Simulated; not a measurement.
**The cluster Si2Au2: the relaxed shape and its frontier levels**

What does the cluster Si2Au2 look like as a singlet, and where do its frontier electrons sit?

Method: RKS PBE0-D4/def2-TZVP; program: unnamed code, Gaussian basis.

The runs, in order: a search for the lowest solution at PBE0-D4/def2-SVP; a single point at PBE0-D4/def2-TZVP.

**1. The geometry**

The geometry is that of the singlet, from an earlier relaxation (r2SCAN-D4/def2-SVP). At that level it is the lowest of the isomers that a small search found.

4 atoms, charge 0, spin multiplicity 1.

Atoms are counted from 1 here; the program's logs count them from 0.

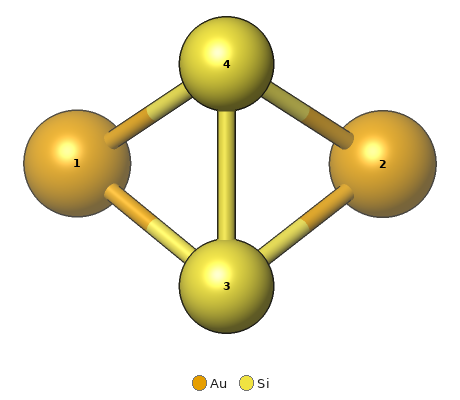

The structure; gold amber, silicon yellow; atoms are numbered from 1 in the order of the file.

Au takes a core potential in the def2 sets. No spin-orbit coupling is included.

Bonds by kind at the end (by distance):

| bond | count | shortest (Å) | longest (Å) |
| --- | --- | --- | --- |
| Au–Si | 4 | 2.474 | 2.475 |
| Si–Si | 1 | 2.365 | 2.365 |

**2. Searching for the lowest solution, PBE0-D4/def2-SVP**

start.molden holds the orbitals of an earlier run on this state, given as this run's starting guess.

Contents of in.yaml:

```yaml
crystal:
  periodic: [false, false, false]
  atoms:
    - {symbol: Au, position_ang: [-1.359449, 1.140545, 0.059433]}
    - {symbol: Au, position_ang: [1.707331, 0.212778, -0.438452]}
    - {symbol: Si, position_ang: [-0.432485, -0.925691, -0.936997]}
    - {symbol: Si, position_ang: [0.084614, -0.427632, 1.316026]}
basis:
  gaussian: {orbitals: def2-SVP, initial_orbitals: start.molden}
hamiltonian: {xc: pbe0, dispersion: d4}
output: {orbitals: {seedname: orbitals}}
```

The run is started by

```console
> dft run in.yaml --threads 4 --pin off --events-out ev --progress --plain --max-ram 3916MiB
```

The log of the run:

```text
Functional definition: PBE0
  name "PBE0"
  cite "Adamo & Barone, J. Chem. Phys. 110, 6158 (1999) doi:10.1063/1.478522"
  cite "Perdew, Burke & Ernzerhof, Phys. Rev. Lett. 77, 3865 (1996) doi:10.1103/PhysRevLett.77.3865"
  parent pbe
  parameter a = 0.25
  parameter kappa = 0.804
  parameter beta = 0.06672455060314922
  exchange = (1 - a)*pbe_x(kappa = kappa, mu = beta*pi^2/3) + a*exact_x
  correlation = pbe_c(beta = beta)
984 factors; integrals over basis functions are off by at most 7.6e-4 eV
mean field evaluation 1: about -23107.5544 eV, gradient 2.2e2 eV
mean field evaluation 2: about -23120.6788 eV, gradient 2.2e1 eV
mean field evaluation 4: about -23129.6790 eV, gradient 1.3e1 eV
mean field evaluation 8: about -23130.6266 eV, gradient 8.8e-4 eV
mean field evaluation 16: about -23130.5756 eV, gradient 4.1e-1 eV
mean field -23130.62657350 eV, -850.0348480743 hartree, gradient 1.4e-5 eV, S^2 0.000000; 1 other end points of the search recorded, 0 dependent functions left out
reference -23130.62660128 eV, -850.0348490951 hartree; 33, 33 occupied and 67, 67 virtual orbitals, 984 factors
Total energy: -23130.85437202 eV, -850.0432195155 hartree
```

Wall time 4 s (4 threads of Arm Neoverse N1, shared host).

Report: HOMO -5.37 eV, LUMO -2.48 eV.

**3. Single point, PBE0-D4/def2-TZVP**

Changes to in.yaml since step 2:

```diff
@@ -8,4 +8,5 @@
 basis:
-  gaussian: {orbitals: def2-SVP, initial_orbitals: start.molden}
+  gaussian: {orbitals: def2-TZVP, initial_orbitals: start.molden}
 hamiltonian: {xc: pbe0, dispersion: d4}
+scf: {omitted_lower_state_checks: [starts]}
 output: {orbitals: {seedname: orbitals}}
```

Launched as before.

The log of the run:

```text
Functional definition: PBE0
  name "PBE0"
  cite "Adamo & Barone, J. Chem. Phys. 110, 6158 (1999) doi:10.1063/1.478522"
  cite "Perdew, Burke & Ernzerhof, Phys. Rev. Lett. 77, 3865 (1996) doi:10.1103/PhysRevLett.77.3865"
  parent pbe
  parameter a = 0.25
  parameter kappa = 0.804
  parameter beta = 0.06672455060314922
  exchange = (1 - a)*pbe_x(kappa = kappa, mu = beta*pi^2/3) + a*exact_x
  correlation = pbe_c(beta = beta)
these checks for a lower state are left out or cut short: starts
1358 factors; their error is unknown
mean field evaluation 1: about -23135.2315 eV, gradient 8.9e1 eV
mean field evaluation 2: about -23136.3866 eV, gradient 1.8e0 eV
mean field evaluation 4: about -23136.5308 eV, gradient 1.3e-1 eV
mean field -23136.53079220 eV, -850.2518241094 hartree, gradient 4.6e-5 eV, S^2 0.000000; 0 other end points of the search recorded, 0 dependent functions left out
reference -23136.53081956 eV, -850.2518251150 hartree; 33, 33 occupied and 121, 121 virtual orbitals, 1358 factors
Total energy: -23136.75859030 eV, -850.2601955354 hartree
Checks for a lower state left out: starts
```

Wall time 3.9 s (4 threads of Arm Neoverse N1, shared host).

Report: HOMO -5.30 eV, LUMO -2.54 eV.

Mulliken charges, from this run's orbitals:

| atom | value (e) |
| --- | --- |
| Au1 | 0.26 |
| Au2 | 0.26 |
| Si3 | -0.26 |
| Si4 | -0.26 |

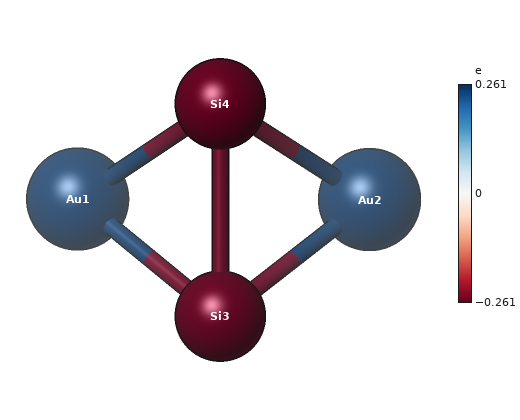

Mulliken charges, from this run's orbitals, as colours on the atoms.

Largest Mayer bond orders: Si3–Si4 1.30; Au1–Si3 0.75; Au1–Si4 0.75; Au2–Si3 0.75; Au2–Si4 0.75.

**4. Results**

| quantity | value |
| --- | --- |
| point group | C2v |
| commonest bond | Au–Si, 4 of mean length 2.474 Å |
| HOMO, LUMO at PBE0-D4/def2-TZVP | -5.30, -2.54 eV |

No usable vibrations, so a minimum isn't proven. Whether this spin is the lowest isn't tested here.
